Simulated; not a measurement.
**Run report: CH₄F₂N₂Si, molecular dynamics**

CH₄F₂N₂Si, computed with RKS revPBE-d3bj/def2-SVP.

The geometry comes from this level: PBE0-D4/def2-TZVP. Figures and captions count atoms from 1; the log counts them from 0 in places.

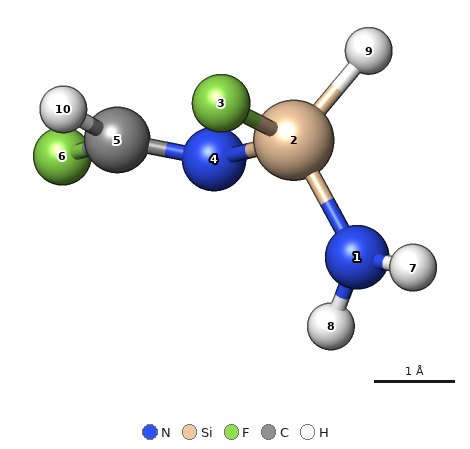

**Figure 1.** The input geometry (ball-and-stick view, seen at a tilt; atoms are numbered from 1 in the order of the input).

## Summary

- outcome: finished
- mean temperature over the second half: 377 K
- trajectory: 30 steps, 15 fs
- ensemble: nve
- temperature in the input: 500 K
- time step: 0.5 fs
- potential energy (last step): −17381.8993 eV
- mean-field energy (last step): −17381.3968 eV
- dispersion energy (last step): −0.5024 eV
- SCF solution under orbital rotations (last step): stable
- largest force (length of the vector) (last step): 2.200 eV/Å
- dipole moment (last step): 2.09 D
- hardware: 4 threads of Intel Xeon, 15 GiB of memory available, shared host
- wall time: 18 s (CPU time 62 s)
- peak memory: 0.45 GiB

So short a trajectory is not equilibrated.

## Input file
```yaml
crystal:
  periodic: [false, false, false]
  atoms:
    - {symbol: N, position_ang: [-0.177933, -1.828338, -0.493695]}
    - {symbol: Si, position_ang: [0.565910, -0.315334, -0.526660]}
    - {symbol: F, position_ang: [1.788320, -0.197809, 0.508966]}
    - {symbol: N, position_ang: [-0.645996, 0.837390, -0.117767]}
    - {symbol: C, position_ang: [-0.556843, 1.689652, 0.772029]}
    - {symbol: F, position_ang: [-1.548805, 2.551791, 1.005476]}
    - {symbol: H, position_ang: [0.281976, -2.681273, -0.759127]}
    - {symbol: H, position_ang: [-1.048885, -1.982148, -0.016265]}
    - {symbol: H, position_ang: [1.162350, -0.008520, -1.839257]}
    - {symbol: H, position_ang: [0.263005, 1.883490, 1.469298]}
basis:
  gaussian: {orbitals: def2-SVP}
hamiltonian: {xc: {name: revPBE}, dispersion: d3bj}
md: {timestep: 0.5 fs, n_steps: 30, ensemble: nve, temperature: 500, initial_velocities: maxwell_boltzmann, seed: 640}
```

Launched with:
```bash
dft run in.yaml --threads 4 --pin off --events-out ev --progress --plain --max-ram 10444MiB
```

## Output
```
Functional definition: revPBE
  name "revPBE"
  cite "Zhang & Yang, Phys. Rev. Lett. 80, 890 (1998) doi:10.1103/PhysRevLett.80.890"
  cite "Perdew, Burke & Ernzerhof, Phys. Rev. Lett. 77, 3865 (1996) doi:10.1103/PhysRevLett.77.3865"
  parameter kappa = 1.245
  parameter beta = 0.06672455060314922
  exchange = pbe_x(kappa = kappa, mu = beta*pi^2/3)
  correlation = pbe_c(beta = beta)
1226 factors; their error is unknown
mean field evaluation 1: about -17368.6920 eV, gradient 8.1e1 eV
mean field evaluation 2: about -17330.2881 eV, gradient 1.5e2 eV
mean field evaluation 4: about -17381.1017 eV, gradient 1.5e1 eV
mean field evaluation 8: about -17381.5487 eV, gradient 1.3e-1 eV
mean field evaluation 16: about -17381.4659 eV, gradient 2.2e-3 eV
mean field -17381.46588949 eV, -638.7570898578 hartree, gradient 1.7e-5 eV, S^2 0.000000; 0 other end points of the search recorded, 0 dependent functions left out
the calculation of the forces begins
reference -17381.46592860 eV, -638.7570912953 hartree; 28, 28 occupied and 80, 80 virtual orbitals, 1226 factors
md step     0: t =     0.00 fs  T =   500.0 K  F+E_penalty+E_count = -17381.96960104 eV  E_kin = 0.517040 eV  conserved = -17381.45256104 eV  (31 SCF iters)
these checks for a lower state are left out or cut short: starts, cluster_reference, orbital_swaps, neighbouring_geometries, increment
1226 factors; their error is unknown
mean field -17381.45204386 eV, -638.7565810406 hartree, gradient 1.4e-5 eV, S^2 0.000000; 0 other end points of the search recorded, 0 dependent functions left out
the calculation of the forces begins
reference -17381.45208297 eV, -638.7565824776 hartree; 28, 28 occupied and 80, 80 virtual orbitals, 1226 factors
md step     1: t =     0.50 fs  T =   486.9 K  F+E_penalty+E_count = -17381.95587705 eV  E_kin = 0.503463 eV  conserved = -17381.45241377 eV  (31 SCF iters)
[... from here on the SCF iterations and repeated set-up lines of each step are left out, up to the last step ...]
md step     2: t =     1.00 fs  T =   470.7 K  F+E_penalty+E_count = -17381.93895448 eV  E_kin = 0.486693 eV  conserved = -17381.45226107 eV  (32 SCF iters)
md step     3: t =     1.50 fs  T =   453.7 K  F+E_penalty+E_count = -17381.92127939 eV  E_kin = 0.469116 eV  conserved = -17381.45216374 eV  (31 SCF iters)
md step     4: t =     2.00 fs  T =   437.3 K  F+E_penalty+E_count = -17381.90441155 eV  E_kin = 0.452252 eV  conserved = -17381.45216004 eV  (32 SCF iters)
md step     5: t =     2.50 fs  T =   421.9 K  F+E_penalty+E_count = -17381.88846826 eV  E_kin = 0.436233 eV  conserved = -17381.45223536 eV  (32 SCF iters)
md step     6: t =     3.00 fs  T =   406.2 K  F+E_penalty+E_count = -17381.87233184 eV  E_kin = 0.420001 eV  conserved = -17381.45233096 eV  (31 SCF iters)
md step     7: t =     3.50 fs  T =   388.9 K  F+E_penalty+E_count = -17381.85454927 eV  E_kin = 0.402173 eV  conserved = -17381.45237582 eV  (32 SCF iters)
md step     8: t =     4.00 fs  T =   369.5 K  F+E_penalty+E_count = -17381.83440106 eV  E_kin = 0.382071 eV  conserved = -17381.45233053 eV  (32 SCF iters)
md step     9: t =     4.50 fs  T =   348.4 K  F+E_penalty+E_count = -17381.81250457 eV  E_kin = 0.360300 eV  conserved = -17381.45220498 eV  (31 SCF iters)
md step    10: t =     5.00 fs  T =   327.5 K  F+E_penalty+E_count = -17381.79068976 eV  E_kin = 0.338645 eV  conserved = -17381.45204486 eV  (31 SCF iters)
md step    11: t =     5.50 fs  T =   308.9 K  F+E_penalty+E_count = -17381.77134058 eV  E_kin = 0.319440 eV  conserved = -17381.45190046 eV  (32 SCF iters)
md step    12: t =     6.00 fs  T =   294.8 K  F+E_penalty+E_count = -17381.75662987 eV  E_kin = 0.304823 eV  conserved = -17381.45180651 eV  (32 SCF iters)
md step    13: t =     6.50 fs  T =   286.5 K  F+E_penalty+E_count = -17381.74799226 eV  E_kin = 0.296221 eV  conserved = -17381.45177091 eV  (32 SCF iters)
md step    14: t =     7.00 fs  T =   284.5 K  F+E_penalty+E_count = -17381.74598891 eV  E_kin = 0.294209 eV  conserved = -17381.45177991 eV  (32 SCF iters)
md step    15: t =     7.50 fs  T =   288.8 K  F+E_penalty+E_count = -17381.75049197 eV  E_kin = 0.298678 eV  conserved = -17381.45181431 eV  (31 SCF iters)
md step    16: t =     8.00 fs  T =   298.9 K  F+E_penalty+E_count = -17381.76096654 eV  E_kin = 0.309102 eV  conserved = -17381.45186423 eV  (32 SCF iters)
md step    17: t =     8.50 fs  T =   314.0 K  F+E_penalty+E_count = -17381.77660900 eV  E_kin = 0.324670 eV  conserved = -17381.45193886 eV  (32 SCF iters)
md step    18: t =     9.00 fs  T =   332.8 K  F+E_penalty+E_count = -17381.79620919 eV  E_kin = 0.344150 eV  conserved = -17381.45205919 eV  (32 SCF iters)
md step    19: t =     9.50 fs  T =   353.6 K  F+E_penalty+E_count = -17381.81785076 eV  E_kin = 0.365614 eV  conserved = -17381.45223726 eV  (31 SCF iters)
md step    20: t =    10.00 fs  T =   373.6 K  F+E_penalty+E_count = -17381.83878279 eV  E_kin = 0.386336 eV  conserved = -17381.45244726 eV  (32 SCF iters)
md step    21: t =    10.50 fs  T =   389.9 K  F+E_penalty+E_count = -17381.85583931 eV  E_kin = 0.403217 eV  conserved = -17381.45262273 eV  (31 SCF iters)
md step    22: t =    11.00 fs  T =   400.1 K  F+E_penalty+E_count = -17381.86646470 eV  E_kin = 0.413785 eV  conserved = -17381.45267931 eV  (31 SCF iters)
md step    23: t =    11.50 fs  T =   403.6 K  F+E_penalty+E_count = -17381.86994931 eV  E_kin = 0.417380 eV  conserved = -17381.45256962 eV  (32 SCF iters)
md step    24: t =    12.00 fs  T =   402.1 K  F+E_penalty+E_count = -17381.86810919 eV  E_kin = 0.415786 eV  conserved = -17381.45232343 eV  (32 SCF iters)
md step    25: t =    12.50 fs  T =   399.1 K  F+E_penalty+E_count = -17381.86479300 eV  E_kin = 0.412744 eV  conserved = -17381.45204921 eV  (30 SCF iters)
md step    26: t =    13.00 fs  T =   398.7 K  F+E_penalty+E_count = -17381.86421980 eV  E_kin = 0.412338 eV  conserved = -17381.45188174 eV  (31 SCF iters)
md step    27: t =    13.50 fs  T =   403.3 K  F+E_penalty+E_count = -17381.86894831 eV  E_kin = 0.417045 eV  conserved = -17381.45190344 eV  (31 SCF iters)
md step    28: t =    14.00 fs  T =   412.5 K  F+E_penalty+E_count = -17381.87862559 eV  E_kin = 0.426526 eV  conserved = -17381.45209994 eV  (31 SCF iters)
md step    29: t =    14.50 fs  T =   423.4 K  F+E_penalty+E_count = -17381.89018446 eV  E_kin = 0.437807 eV  conserved = -17381.45237782 eV  (32 SCF iters)
these checks for a lower state are left out or cut short: starts, cluster_reference, orbital_swaps, neighbouring_geometries, increment
1226 factors; their error is unknown
mean field -17381.39679604 eV, -638.7545507206 hartree, gradient 1.6e-5 eV, S^2 0.000000; 0 other end points of the search recorded, 0 dependent functions left out
the calculation of the forces begins
reference -17381.39683531 eV, -638.7545521637 hartree; 28, 28 occupied and 80, 80 virtual orbitals, 1226 factors
1226 factors; their error is unknown
mean field evaluation 256: about -17369.1466 eV, gradient 8.0e1 eV
mean field -17381.39679604 eV, -638.7545507206 hartree, gradient 1.8e-5 eV, S^2 0.000000; 1 other end points of the search recorded, 0 dependent functions left out
the calculation of the forces begins
reference -17381.39683531 eV, -638.7545521637 hartree; 28, 28 occupied and 80, 80 virtual orbitals, 1226 factors
md step    30: t =    15.00 fs  T =   431.9 K  F+E_penalty+E_count = -17381.89923651 eV  E_kin = 0.446612 eV  conserved = -17381.45262495 eV  (32 SCF iters)
```

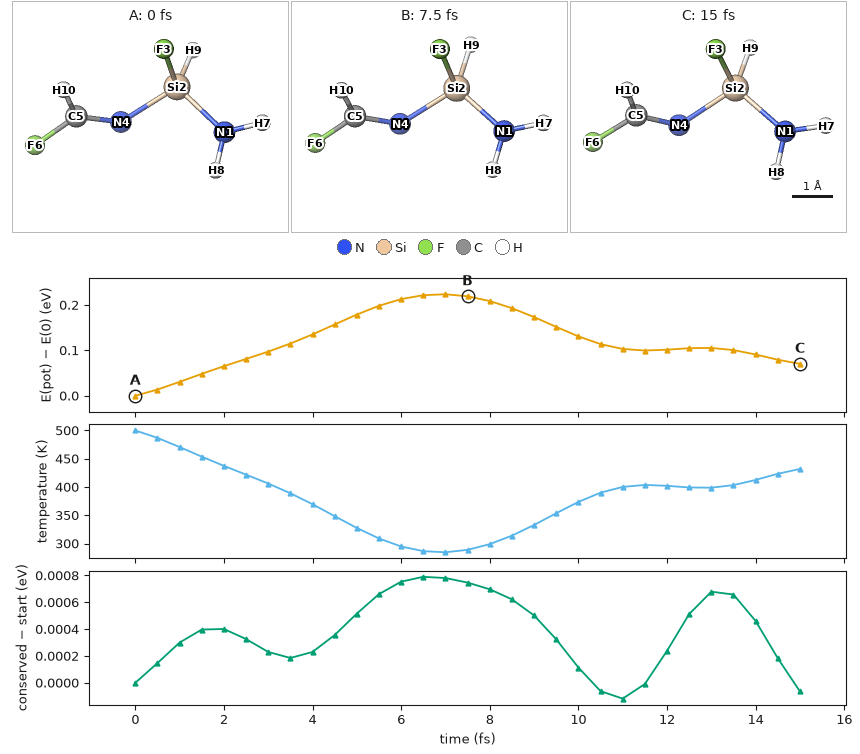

**Figure 2.** Frames of the molecular dynamics (ball-and-stick, seen on its broad side) above the curves, on which the letters mark them. The trajectory kept here has 31 frames over 15 fs. The temperature starts at 500 K, ranges from 285 to 500 K and averages 377 K over the second half. The potential energy ends 0.070 eV above its first value. The conserved quantity stays within 0.00091 eV. After an unweighted best fit of the last frame on the first, the root-mean-square displacement is 0.11 Å, and F3 has moved furthest (0.22 Å).

```
Total energy: -17381.89927578 eV, -638.7730165104 hartree
Atom 0 at    -0.142557    -1.898656    -0.505897 Å, force    -0.732813    -0.620281    -0.045929 eV/Å
Atom 1 at     0.529676    -0.327560    -0.557304 Å, force     0.926120    -0.095041     0.867884 eV/Å
Atom 2 at     1.758208    -0.073077     0.574196 Å, force    -0.452828    -0.339107    -0.347316 eV/Å
Atom 3 at    -0.722259     0.813260    -0.121139 Å, force     0.562909    -0.745459    -0.522400 eV/Å
Atom 4 at    -0.498093     1.617240     0.812485 Å, force    -1.948534     0.886083    -0.508853 eV/Å
Atom 5 at    -1.469735     2.574303     0.987101 Å, force     0.777736     0.013348     0.729505 eV/Å
Atom 6 at     0.169796    -2.750293    -1.000335 Å, force     0.013162     0.592653     0.237238 eV/Å
Atom 7 at    -1.120264    -1.999848    -0.177515 Å, force     0.579530     0.062097    -0.131453 eV/Å
Atom 8 at     1.240536     0.004304    -1.797500 Å, force     0.000643     0.076520    -0.542024 eV/Å
Atom 9 at     0.323317     1.698103     1.535068 Å, force     0.274073     0.169188     0.263350 eV/Å
Dipole moment:    -0.023080    -0.427891    -0.071988 e Å
```

## Trajectory as extended XYZ (Å, eV, eV/Å), 10 of the 31 frames kept, from step=0 to step=30
```
10
Properties=species:S:1:pos:R:3:forces:R:3 step=0 time_fs=0.0 energy=-17381.96960 temperature=500.0
N    -0.1779   -1.8283   -0.4937   -0.1556  -0.1732  -0.1396
Si    0.5659   -0.3153   -0.5267   -0.4003   0.0379  -1.0299
F     1.7883   -0.1978    0.5090    1.3009   0.1358   1.1213
N    -0.6460    0.8374   -0.1178   -0.5424  -0.7383  -1.0566
C    -0.5568    1.6897    0.7720   -0.0268   0.6470   0.6173
F    -1.5488    2.5518    1.0055   -0.5757   0.5935   0.2310
H     0.2820   -2.6813   -0.7591    0.3078  -0.5980  -0.1812
H    -1.0489   -1.9821   -0.0163   -0.5922  -0.1067   0.3316
H     1.1623   -0.0085   -1.8393    0.1354   0.0859  -0.3443
H     0.2630    1.8835    1.4693    0.5490   0.1161   0.4506
10
Properties=species:S:1:pos:R:3:forces:R:3 step=3 time_fs=1.5 energy=-17381.92128 temperature=453.7
N    -0.1689   -1.8269   -0.4950   -0.4359  -0.6546  -0.0665
Si    0.5582   -0.3216   -0.5268    0.2111   0.7314  -1.2794
F     1.7820   -0.1851    0.5116    1.1922   0.0921   1.1075
N    -0.6542    0.8360   -0.1169   -0.3587  -0.5498  -0.7902
C    -0.5564    1.6921    0.7792   -0.2806  -0.3029  -0.3630
F    -1.5324    2.5448    1.0005   -1.2284   1.1890   0.3630
H     0.2816   -2.6811   -0.7884    0.1224  -0.4243  -0.0924
H    -1.0551   -1.9554   -0.0272   -0.3701  -0.1939   0.1725
H     1.2091    0.0060   -1.8386   -0.1590  -0.0456   0.0036
H     0.2315    1.8775    1.4794    1.3071   0.1585   0.9452
10
Properties=species:S:1:pos:R:3:forces:R:3 step=7 time_fs=3.5 energy=-17381.85455 temperature=388.9
N    -0.1580   -1.8268   -0.4970   -0.9944  -1.7087   0.0460
Si    0.5482   -0.3290   -0.5286    1.0510   1.5446  -1.3961
F     1.7757   -0.1680    0.5171    0.9453   0.0253   0.9887
N    -0.6660    0.8330   -0.1176   -0.1110  -0.2138  -0.3456
C    -0.5562    1.6943    0.7879    0.7011  -1.2703  -0.5112
F    -1.5129    2.5377    0.9945   -1.9682   1.9248   0.5407
H     0.2835   -2.6924   -0.8295   -0.3112   0.2300   0.1949
H    -1.0731   -1.9264   -0.0375    0.3406  -0.2589  -0.2294
H     1.2651    0.0235   -1.8366   -0.5024  -0.1976   0.3392
H     0.2305    1.8739    1.5218    0.8491  -0.0755   0.3728
10
Properties=species:S:1:pos:R:3:forces:R:3 step=10 time_fs=5.0 energy=-17381.79069 temperature=327.5
N    -0.1515   -1.8296   -0.4983   -1.2007  -2.0239   0.0562
Si    0.5416   -0.3332   -0.5312    1.5421   1.9366  -1.2599
F     1.7723   -0.1551    0.5225    0.7136  -0.0321   0.8478
N    -0.6751    0.8302   -0.1188    0.0668  -0.0103  -0.0528
C    -0.5548    1.6935    0.7933    1.6986  -1.6988  -0.1180
F    -1.5008    2.5348    0.9907   -2.2670   2.2982   0.6620
H     0.2784   -2.6970   -0.8562   -0.4282   0.4066   0.2925
H    -1.0801   -1.9110   -0.0499    0.5334  -0.3243  -0.3365
H     1.2954    0.0320   -1.8275   -0.6492  -0.2570   0.3992
H     0.2521    1.8699    1.5642   -0.0094  -0.2950  -0.4905
10
Properties=species:S:1:pos:R:3:forces:R:3 step=13 time_fs=6.5 energy=-17381.74799 temperature=286.5
N    -0.1468   -1.8354   -0.4996   -1.0831  -1.6958   0.0359
Si    0.5362   -0.3359   -0.5348    1.8250   2.0716  -0.9434
F     1.7697   -0.1422    0.5289    0.4726  -0.0924   0.6859
N    -0.6841    0.8275   -0.1201    0.2375   0.1151   0.1679
C    -0.5504    1.6897    0.7985    2.0998  -1.8906   0.0867
F    -1.4913    2.5346    0.9877   -2.2558   2.4176   0.7488
H     0.2645   -2.6936   -0.8769   -0.2821   0.1225   0.1776
H    -1.0764   -1.9026   -0.0691    0.2325  -0.3918  -0.1975
H     1.3118    0.0350   -1.8101   -0.6724  -0.2568   0.2826
H     0.2741    1.8597    1.5966   -0.5740  -0.3994  -1.0445
10
Properties=species:S:1:pos:R:3:forces:R:3 step=17 time_fs=8.5 energy=-17381.77661 temperature=314.0
N    -0.1431   -1.8471   -0.5013   -0.6121  -0.7513   0.0436
Si    0.5312   -0.3371   -0.5406    1.8298   1.8552  -0.2874
F     1.7670   -0.1253    0.5386    0.1748  -0.1666   0.4610
N    -0.6955    0.8240   -0.1214    0.4459   0.1461   0.3201
C    -0.5389    1.6793    0.8056    1.4717  -1.7382  -0.1440
F    -1.4825    2.5385    0.9849   -1.7730   2.1489   0.7923
H     0.2379   -2.6876   -0.8999    0.0903  -0.5517  -0.1665
H    -1.0664   -1.9047   -0.1001   -0.5227  -0.4270   0.1457
H     1.3119    0.0308   -1.7788   -0.5001  -0.1616  -0.1192
H     0.2846    1.8331    1.6054   -0.6045  -0.3538  -1.0457
10
Properties=species:S:1:pos:R:3:forces:R:3 step=20 time_fs=10.0 energy=-17381.83878 temperature=373.6
N    -0.1415   -1.8574   -0.5024   -0.4279  -0.4259   0.0642
Si    0.5291   -0.3363   -0.5452    1.5995   1.4669   0.3013
F     1.7652   -0.1128    0.5466   -0.0167  -0.2116   0.2892
N    -0.7033    0.8217   -0.1219    0.5727   0.0755   0.3206
C    -0.5271    1.6678    0.8106    0.2434  -1.3816  -0.7201
F    -1.4783    2.5443    0.9840   -1.1724   1.7081   0.7890
H     0.2191   -2.6947   -0.9203    0.1857  -0.6127  -0.2490
H    -1.0698   -1.9168   -0.1207   -0.6581  -0.3769   0.2129
H     1.2991    0.0235   -1.7575   -0.2533  -0.0381  -0.5294
H     0.2778    1.8042    1.5862   -0.0730  -0.2036  -0.4788
10
Properties=species:S:1:pos:R:3:forces:R:3 step=23 time_fs=11.5 energy=-17381.86995 temperature=403.6
N    -0.1406   -1.8684   -0.5035   -0.5824  -0.6529   0.0407
Si    0.5282   -0.3344   -0.5497    1.2921   0.9821   0.8167
F     1.7634   -0.1005    0.5548   -0.1797  -0.2487   0.1088
N    -0.7101    0.8195   -0.1218    0.6537  -0.0736   0.2131
C    -0.5149    1.6538    0.8143   -1.3010  -0.8865  -1.4753
F    -1.4754    2.5520    0.9839   -0.5020   1.1759   0.7792
H     0.2039   -2.7142   -0.9456    0.0618  -0.1187  -0.0523
H    -1.0864   -1.9369   -0.1371   -0.1885  -0.2596   0.0469
H     1.2809    0.0153   -1.7475   -0.0071   0.0814  -0.8733
H     0.2700    1.7710    1.5572    0.7531   0.0006   0.3955
10
Properties=species:S:1:pos:R:3:forces:R:3 step=27 time_fs=13.5 energy=-17381.86895 temperature=403.3
N    -0.1409   -1.8848   -0.5048   -0.8571  -0.9456  -0.0354
Si    0.5285   -0.3307   -0.5546    1.0009   0.3361   1.0709
F     1.7607   -0.0846    0.5660   -0.3555  -0.2972  -0.1497
N    -0.7177    0.8164   -0.1213    0.6516  -0.4165  -0.1377
C    -0.5026    1.6330    0.8151   -2.4111   0.0452  -1.5556
F    -1.4723    2.5643    0.9851    0.3121   0.4732   0.7611
H     0.1852   -2.7418   -0.9800   -0.0779   0.5631   0.2544
H    -1.1122   -1.9717   -0.1581    0.5359  -0.0593  -0.1698
H     1.2565    0.0072   -1.7633    0.1087   0.1345  -0.9047
H     0.2858    1.7272    1.5332    1.0923   0.1665   0.8666
10
Properties=species:S:1:pos:R:3:forces:R:3 step=30 time_fs=15.0 energy=-17381.89924 temperature=431.9
N    -0.1426   -1.8987   -0.5059   -0.7328  -0.6203  -0.0459
Si    0.5297   -0.3276   -0.5573    0.9261  -0.0950   0.8679
F     1.7582   -0.0731    0.5742   -0.4528  -0.3391  -0.3473
N    -0.7223    0.8133   -0.1211    0.5629  -0.7455  -0.5224
C    -0.4981    1.6172    0.8125   -1.9485   0.8861  -0.5089
F    -1.4697    2.5743    0.9871    0.7777   0.0133   0.7295
H     0.1698   -2.7503   -1.0003    0.0132   0.5927   0.2372
H    -1.1203   -1.9998   -0.1775    0.5795   0.0621  -0.1315
H     1.2405    0.0043   -1.7975    0.0006   0.0765  -0.5420
H     0.3233    1.6981    1.5351    0.2741   0.1692   0.2633
```
